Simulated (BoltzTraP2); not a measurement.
# GaN: the thermopower peaks and the band gap

GaN in the cubic space group F4̄3m, with a = 4.507 Å. Bands from the unnamed code with r²SCAN and spin–orbit coupling, interpolated and summed by BoltzTraP2 with a constant relaxation time.

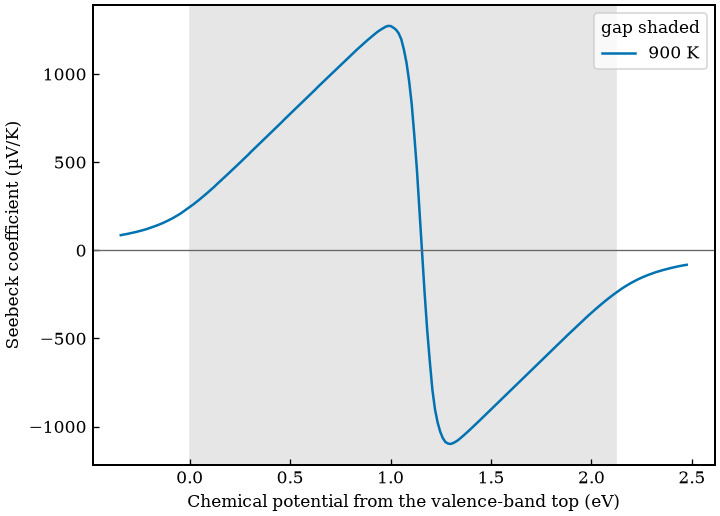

At 900 K S reaches 1273 µV/K on the hole side of the gap and −1099 µV/K on the electron side. It passes through zero at 1.16 eV, where the parts of holes and electrons cancel, close to the middle of the gap. The rule of Goldsmid and Sharp, E_g ≈ 2e|S|T at the largest |S|, gives 2.29 eV; the gap of these bands is 2.12 eV. r²SCAN tends to make gaps too small, and the peaks with them. GaN usually takes another structure.

Values given without a source come from calculations.

Wall times in the study that this comes from, which may hold more runs than are used here (r2SCAN, spin-orbit, GaN, 2 atoms), all on 4 threads of Intel Xeon Platinum 8488C (Sapphire Rapids), shared host:

| program | run | k-mesh | cutoff | dense mesh | wall time |
| --- | --- | --- | --- | --- | --- |
| unnamed code | SCF | 10×10×10 | 500 eV | – | 4.1 s |
| unnamed code | SCF, dense-mesh levels and bands, from a saved state | 10×10×10 | 500 eV | 18×18×18 | 11 s |
| BoltzTraP2 | BoltzTraP2 interpolation and integration | – | – | 18×18×18 | 7.7 s |
